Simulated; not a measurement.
# The cluster Mo2N2: the relaxed shape and its frontier levels

Aim: characterise the cluster Mo2N2 as a singlet: its structure, frontier levels and distribution of charge.

Computed with an electronic-structure code, Gaussian basis. Level: RKS PBE0-D4/def2-TZVP.

The runs, in order: a search for the lowest solution at PBE0-D4/def2-SVP; a single point at PBE0-D4/def2-TZVP.

3 further runs of the same task are left out: 3 set aside as unsound or not needed. Runs told in other sessions of the task aren't counted.

### Step 1. The relaxed structure

The singlet was relaxed beforehand with PBE-D4/def2-TZVP. At that level it is the lowest of the isomers that a small search found.

4 atoms, charge 0, spin multiplicity 1.

Atoms are counted from 1 here; the program's logs count them from 0.

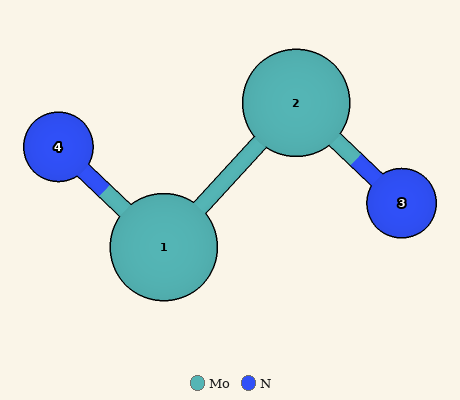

The geometry (molybdenum teal, nitrogen blue); atoms are numbered from 1 in the order of the file.

Coordinates:

```
Mo    0.1501   -0.7004    0.8631
Mo   -0.1501    0.7005   -0.8633
N     1.3361    0.2396   -1.4502
N    -1.3361   -0.2398    1.4504
```

Mo takes a core potential in the def2 sets. No spin-orbit coupling is included.

Bonds by kind at the end (by distance):

```
 bond  count  shortest (Å)  longest (Å)
 Mo–N      2         1.663        1.663
Mo–Mo      1         2.243        2.243
```

### Step 2. Searching for the lowest solution, PBE0-D4/def2-SVP

start.molden holds the orbitals of an earlier run on this state, given as this run's starting guess.

Input file in.yaml:

```yaml
crystal:
  periodic: [false, false, false]
  atoms:
    - {symbol: Mo, position_ang: [0.150079, -0.700351, 0.863144]}
    - {symbol: Mo, position_ang: [-0.150099, 0.700493, -0.863296]}
    - {symbol: N, position_ang: [1.336081, 0.239624, -1.450221]}
    - {symbol: N, position_ang: [-1.336071, -0.239766, 1.450363]}
basis:
  gaussian: {orbitals: def2-SVP, initial_orbitals: start.molden}
hamiltonian: {xc: pbe0, dispersion: d4}
output: {orbitals: {seedname: orbitals}}
```

Launch:

```sh
> dft run in.yaml --threads 4 --pin off --events-out ev --progress --plain --max-ram 3916MiB
```

What it wrote:

```text
Functional definition: PBE0
  name "PBE0"
  cite "Adamo & Barone, J. Chem. Phys. 110, 6158 (1999) doi:10.1063/1.478522"
  cite "Perdew, Burke & Ernzerhof, Phys. Rev. Lett. 77, 3865 (1996) doi:10.1103/PhysRevLett.77.3865"
  parent pbe
  parameter a = 0.25
  parameter kappa = 0.804
  parameter beta = 0.06672455060314922
  exchange = (1 - a)*pbe_x(kappa = kappa, mu = beta*pi^2/3) + a*exact_x
  correlation = pbe_c(beta = beta)
1028 factors; their error is unknown
mean field evaluation 1: about -6681.4950 eV, gradient 1.1e1 eV
mean field evaluation 2: about -6681.6429 eV, gradient 2.3e-1 eV
mean field evaluation 4: about -6681.7139 eV, gradient 1.9e-1 eV
mean field evaluation 8: about -6681.7140 eV, gradient 2.5e-5 eV
mean field evaluation 16: about -6681.6434 eV, gradient 3.3e-1 eV
mean field -6681.71403474 eV, -245.5484617482 hartree, gradient 2.5e-5 eV, S^2 0.000000; 1 other end points of the search recorded, 0 dependent functions left out
reference -6681.71406922 eV, -245.5484630155 hartree; 21, 21 occupied and 69, 69 virtual orbitals, 1028 factors
Total energy: -6681.85548116 eV, -245.5536598084 hartree
```

It took 1.3 s on 4 threads of Arm Neoverse V2, shared host.

HOMO -5.35 eV, LUMO -2.98 eV.

### Step 3. Single point, PBE0-D4/def2-TZVP

in.yaml: that of step 2 with these lines changed.

```diff
@@ -8,4 +8,5 @@
 basis:
-  gaussian: {orbitals: def2-SVP, initial_orbitals: start.molden}
+  gaussian: {orbitals: def2-TZVP, initial_orbitals: start.molden}
 hamiltonian: {xc: pbe0, dispersion: d4}
+scf: {omitted_lower_state_checks: [starts]}
 output: {orbitals: {seedname: orbitals}}
```

Same command.

What it wrote:

```text
Functional definition: PBE0
  name "PBE0"
  cite "Adamo & Barone, J. Chem. Phys. 110, 6158 (1999) doi:10.1063/1.478522"
  cite "Perdew, Burke & Ernzerhof, Phys. Rev. Lett. 77, 3865 (1996) doi:10.1103/PhysRevLett.77.3865"
  parent pbe
  parameter a = 0.25
  parameter kappa = 0.804
  parameter beta = 0.06672455060314922
  exchange = (1 - a)*pbe_x(kappa = kappa, mu = beta*pi^2/3) + a*exact_x
  correlation = pbe_c(beta = beta)
these checks for a lower state are left out or cut short: starts
1066 factors; their error is unknown
mean field evaluation 1: about -6684.6272 eV, gradient 9.7e1 eV
mean field evaluation 2: about -6686.2586 eV, gradient 1.7e0 eV
mean field evaluation 4: about -6686.4138 eV, gradient 4.0e-1 eV
mean field evaluation 8: about -6686.4139 eV, gradient 9.1e-6 eV
mean field -6686.41393177 eV, -245.7211797784 hartree, gradient 9.1e-6 eV, S^2 0.000000; 0 other end points of the search recorded, 0 dependent functions left out
reference -6686.41396739 eV, -245.7211810873 hartree; 21, 21 occupied and 121, 121 virtual orbitals, 1066 factors
Total energy: -6686.55537933 eV, -245.7263778802 hartree
Checks for a lower state left out: starts
```

It took 1.4 s on 4 threads of Arm Neoverse V2, shared host.

Report: HOMO -5.34 eV, LUMO -2.96 eV.

Mulliken charges, from this run's orbitals:

```
atom  value (e)
 Mo1       0.55
 Mo2       0.55
  N3      -0.55
  N4      -0.55
```

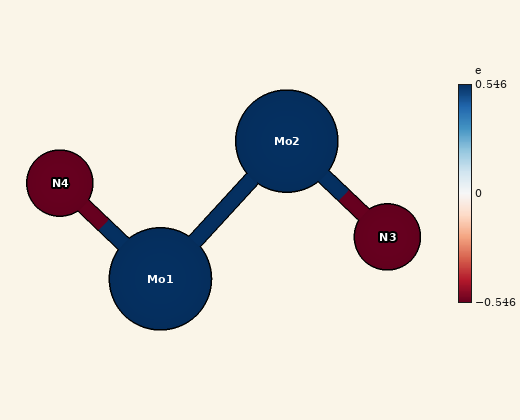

Mulliken charges, from this run's orbitals, as colours on the atoms.

Largest Mayer bond orders: Mo1–Mo2 2.95; Mo1–N4 2.73; Mo2–N3 2.73; Mo1–N3 0.18; Mo2–N4 0.18.

### Step 4. Results

| quantity | value |
| --- | --- |
| point group | C2h |
| commonest bond | Mo–N, 2 of mean length 1.663 Å |
| HOMO, LUMO at PBE0-D4/def2-TZVP | -5.34, -2.96 eV |

In words: No usable vibrations, so a minimum isn't proven. Whether this spin is the lowest isn't tested here.
